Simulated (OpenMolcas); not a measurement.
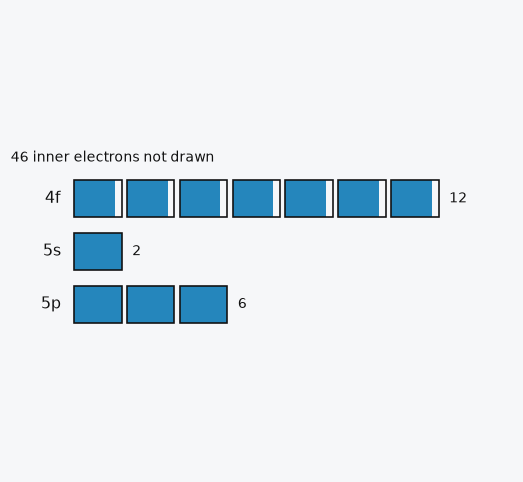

The outer shells of the leading configuration of the lowest level: a box for each of the 2l + 1 orbitals, shaded by the share of the shell that is filled, with the electron count at the right.

## Run report: Tm³⁺, multiconfigurational calculation (part 1 of 2)

Tm³⁺, among 6 point charges of −1.5 e at 2.39 Å, octahedron (Oh), whose field is part of the energies. Computed at this level: state-averaged CASSCF, active space 12 electrons in the shell 4f, basis ANO-RCC-VTZP, DKH2 scalar Hamiltonian, spin-orbit coupling by RASSI with atomic mean-field integrals (OpenMolcas).

### The input
```
&GATEWAY
Coord
1

Tm 0.0 0.0 0.0
Basis=ANO-RCC-VTZP
Group=XYZ
NoMove
AngMom=0.0 0.0 0.0
AMFI
XField
3 Angstrom 0
2.390000 0.000000 0.000000 -1.500000
0.000000 2.390000 0.000000 -1.500000
0.000000 0.000000 2.390000 -1.500000
&SEWARD
&RASSCF
FileOrb=start.orb
Symmetry=1
Spin=3
nActEl=12 0 0
Inactive=15 12
Ras2=0 7
CIRoot=21 21 1
SDav=21
CIMx=300
Iter=120 100
PrWF=0.3
OrbListing=Nothing
MaxOrb=0
>>> COPY $Project.JobIph JOB001
&RASSCF
FileOrb=start.orb
Symmetry=1
Spin=1
nActEl=12 0 0
Inactive=15 12
Ras2=0 7
CIRoot=28 28 1
SDav=28
CIMx=300
Iter=120 100
PrWF=0.3
OrbListing=Nothing
MaxOrb=0
CIOnly
>>> COPY $Project.JobIph JOB002
&RASSI
NrOfJobIphs=2 21 27
1 2 3 4 5 6 7 8 9 10 11 12 13 14 15 16 17 18 19 20 21
1 2 3 4 5 6 7 8 9 10 11 12 13 14 15 16 17 18 19 20 21 22 23 24 25 26 27
IphNames
JOB001
JOB002
EJob
SpinOrbit
DIPRint=1.0
SOCoupling=1000.0
Subsets=2
Property=9
'ANGMOM' 1 'ANGMOM' 2 'ANGMOM' 3 'MLTPL  1' 1 'MLTPL  1' 2 'MLTPL  1' 3
'AMFI' 1 'AMFI' 2 'AMFI' 3
SOProperty=3
'ANGMOM' 1 'ANGMOM' 2 'ANGMOM' 3
```

The file start.orb holds starting orbitals from an earlier step. A driver script formed the levels outside the program, from RASSI's spin-orbit matrix and the active-space energies, averaged over the components of each term or state.

Hardware: 1 thread of Arm Neoverse V1, 24 GiB of memory available, shared host.

Command:
```bash
OMP_NUM_THREADS=1 MOLCAS_MEM=2252 MOLCAS_PROJECT=a pymolcas a.inp > a.log  # once for each step of the input, in one work folder
```

### Output (extracts)
```
--- SEWARD ---
Basis set label: TM.ANO-RCC...8S7P5D3F2G1H.

      Electronic valence basis set:
      ------------------
      Associated Effective Charge  69.000000 au
      Associated Actual Charge     69.000000 au
      Nuclear Model: Point charge

      Shell  nPrim  nBasis  Cartesian Spherical Contaminant
         s      25       8        X
         p      22       7        X
         d      15       5                 X
         f      11       3                 X
         g       4       2                 X
         h       2       1                 X
                  Relativistic Douglas-Kroll-Hess integrals:
                    - DKH order of Hamiltonian: 2
                    - DKH order of Properties : 0
                  Atomic mean-field integrals
--- RASSCF ---
Wave function specifications:
      -----------------------------

      Number of closed shell electrons          54
      Number of electrons in active shells      12
      Max number of holes in RAS1 space          0
      Max nr of electrons in RAS3 space          0
      Number of inactive orbitals               27
      Number of active orbitals                  7
      Number of secondary orbitals              70
      Spin quantum number                      1.0
      State symmetry                             1
Orbital specifications:
      -----------------------

      Symmetry species                           1   2
                                                ag  au
      Frozen orbitals                            0   0
      Inactive orbitals                         15  12
      Active orbitals                            0   7
      RAS1 orbitals                              0   0
      RAS2 orbitals                              0   7
      RAS3 orbitals                              0   0
      Secondary orbitals                        36  34
      Deleted orbitals                           0   0
      Number of basis functions                 51  53
      Number of CSFs                            21
      Number of root(s) required                21
      Iter CI   SX   CI       RASSCF       Energy    max ROT     max BLB   max BLB  Level Ln srch  Step   QN
          iter iter root      energy       change     param      element    value   shift minimum  type update
 Nr of preliminary CI iterations:   1
      Total energies have been shifted. Add               -13000.00 au
        1   1   12    0  -559.14872635    0.00E+00  -7.27E-02   16  32 2  4.31E-01*  0.02   0.00    SX    NO
        2   1   14    0  -559.17818780   -2.95E-02*  7.50E-02   14  30 2 -4.39E-01*  0.00   0.00    SX    NO
        3   1   12    0  -559.12189015    5.63E-02* -7.86E-02   14  30 2  5.40E-01*  0.04   0.00    SX    NO
        4   1   14    0  -559.11201505    9.88E-03* -8.44E-02   14  30 2 -5.21E-01*  0.00   0.00    SX    NO
        5   1   11    0  -559.05720688    5.48E-02*  2.63E-02   14  30 2  6.20E-01*  0.07   0.48    LS   YES
        6   1   13    0  -559.28652015   -2.29E-01*  3.46E-02   14  30 2  2.49E-01*  0.00   1.68    SX   YES
        7   1   14    0  -559.30433654   -1.78E-02*  2.85E-02   14  30 2 -1.87E-01*  0.00   0.56    SX   YES
        8   1   13    0  -559.30894856   -4.61E-03* -2.65E-02   14  30 2  1.76E-01*  0.00   0.53    SX   YES
        9   1   13    0  -559.31303912   -4.09E-03*  2.46E-02   14  30 2 -1.56E-01*  0.00   0.52    SX   YES
       10   1   13    0  -559.31412429   -1.09E-03* -2.38E-02   14  30 2  1.54E-01*  0.00   0.51    SX   YES
       11   1   13    0  -559.31592049   -1.80E-03*  2.30E-02   14  30 2 -1.43E-01*  0.00   0.51    SX   YES
       12   1   13    0  -559.31611140   -1.91E-04* -2.26E-02   14  30 2  1.45E-01*  0.00   0.50    SX   YES
       13   1   13    0  -559.31716657   -1.06E-03* -2.22E-02   14  30 2 -1.38E-01*  0.00   0.51    SX   YES
       14   1   13    0  -559.31702154    1.45E-04* -1.60E-02   14  30 2  1.41E-01*  0.00   0.50    SX   YES
       15   1   13    0  -559.32885253   -1.18E-02* -4.83E-03   14  30 2 -6.08E-02*  0.00   0.69    QN   YES
       16   1    9    0  -559.33167338   -2.82E-03*  1.68E-04   14  37 2  8.44E-04*  0.00   0.99    QN   YES
       17   1    8    0  -559.33167520   -1.82E-06* -3.22E-05   15  18 1 -1.86E-04*  0.00   1.10    QN   YES
       18   1    6    0  -559.33167525   -5.34E-08* -2.04E-06    9  18 1  2.33E-05   0.00   1.03    QN   YES
       19   1    3    0  -559.33167525   -2.56E-10  -2.08E-07    9  18 1  1.71E-06   0.00   1.05    QN   YES
      Convergence after 19 iterations
       20   1    3    0  -559.33167525    1.82E-11  -2.08E-07   16  25 2  1.85E-07   0.00   1.05    QN   YES
      Natural orbitals and occupation numbers for root  1
      sym 2:   1.348387   2.000000   1.954567   1.348387   1.954567   1.697046   1.697046
      Natural orbitals and occupation numbers for root  2
      sym 2:   1.955437   2.000000   1.955437   1.350334   1.350334   1.694229   1.694229
      Natural orbitals and occupation numbers for root  3
      sym 2:   1.700745   1.951448   1.347807   2.000000   1.347807   1.951448   1.700745
::    RASSCF root number  1 Total energy: -13559.36883842
::    RASSCF root number  2 Total energy: -13559.36883842
::    RASSCF root number  3 Total energy: -13559.36883842
::    RASSCF root number  4 Total energy: -13559.36864403
::    RASSCF root number  5 Total energy: -13559.36864403
::    RASSCF root number  6 Total energy: -13559.36797752
::    RASSCF root number  7 Total energy: -13559.36797752
::    RASSCF root number  8 Total energy: -13559.36797752
::    RASSCF root number  9 Total energy: -13559.36756966
::    RASSCF root number 10 Total energy: -13559.36756966
::    RASSCF root number 11 Total energy: -13559.36756966
::    RASSCF root number 12 Total energy: -13559.33197770
::    RASSCF root number 13 Total energy: -13559.33174102
::    RASSCF root number 14 Total energy: -13559.33174102
::    RASSCF root number 15 Total energy: -13559.33174102
::    RASSCF root number 16 Total energy: -13559.33147647
::    RASSCF root number 17 Total energy: -13559.33147647
::    RASSCF root number 18 Total energy: -13559.33147647
::    RASSCF root number 19 Total energy: -13559.19770178
::    RASSCF root number 20 Total energy: -13559.19770178
::    RASSCF root number 21 Total energy: -13559.19770178
--- RASSCF ---
Wave function specifications:
      -----------------------------

      Number of closed shell electrons          54
      Number of electrons in active shells      12
      Max number of holes in RAS1 space          0
      Max nr of electrons in RAS3 space          0
      Number of inactive orbitals               27
      Number of active orbitals                  7
      Number of secondary orbitals              70
      Spin quantum number                      0.0
      State symmetry                             1
Orbital specifications:
      -----------------------

      Symmetry species                           1   2
                                                ag  au
      Frozen orbitals                            0   0
      Inactive orbitals                         15  12
      Active orbitals                            0   7
      RAS1 orbitals                              0   0
      RAS2 orbitals                              0   7
      RAS3 orbitals                              0   0
      Secondary orbitals                        36  34
      Deleted orbitals                           0   0
      Number of basis functions                 51  53
      Number of CSFs                            28
      Number of root(s) required                28
      Iter CI   SX   CI       RASSCF       Energy    max ROT     max BLB   max BLB  Level Ln srch  Step   QN
          iter iter root      energy       change     param      element    value   shift minimum  type update
 Nr of preliminary CI iterations:   1
        1   1    0    0-13559.24578713    0.00E+00   0.00E+00   18  34 2 -6.37E-03*  0.00   0.00    SX    NO
      Natural orbitals and occupation numbers for root  1
      sym 2:   1.985365   1.214694   1.211798   1.984976   1.803572   1.799596   1.999998
      Natural orbitals and occupation numbers for root  2
      sym 2:   1.191821   1.988262   1.999603   1.238946   1.981994   1.767397   1.831977
      Natural orbitals and occupation numbers for root  3
      sym 2:   1.851316   1.964509   1.186564   1.962592   1.844539   1.999998   1.190482
::    RASSCF root number  1 Total energy: -13559.32765261
::    RASSCF root number  2 Total energy: -13559.32765261
::    RASSCF root number  3 Total energy: -13559.32765261
::    RASSCF root number  4 Total energy: -13559.32639745
::    RASSCF root number  5 Total energy: -13559.32639745
::    RASSCF root number  6 Total energy: -13559.32608869
::    RASSCF root number  7 Total energy: -13559.32608869
::    RASSCF root number  8 Total energy: -13559.32608869
::    RASSCF root number  9 Total energy: -13559.32565740
::    RASSCF root number 10 Total energy: -13559.24005439
::    RASSCF root number 11 Total energy: -13559.24005439
::    RASSCF root number 12 Total energy: -13559.23900742
::    RASSCF root number 13 Total energy: -13559.23900742
::    RASSCF root number 14 Total energy: -13559.23900742
::    RASSCF root number 15 Total energy: -13559.21277361
::    RASSCF root number 16 Total energy: -13559.21277361
::    RASSCF root number 17 Total energy: -13559.21270045
::    RASSCF root number 18 Total energy: -13559.21270045
::    RASSCF root number 19 Total energy: -13559.21270045
::    RASSCF root number 20 Total energy: -13559.21246898
::    RASSCF root number 21 Total energy: -13559.21172000
::    RASSCF root number 22 Total energy: -13559.21172000
::    RASSCF root number 23 Total energy: -13559.21172000
::    RASSCF root number 24 Total energy: -13559.21150571
::    RASSCF root number 25 Total energy: -13559.21150571
::    RASSCF root number 26 Total energy: -13559.21150571
::    RASSCF root number 27 Total energy: -13559.21131808
::    RASSCF root number 28 Total energy: -13558.98811954
```

(Continued in part 2.) Outcome of the run: converged.

Run time: the OpenMolcas run behind this took 13 s on one thread of Arm Neoverse V1. The machine was shared, so the time is rough.
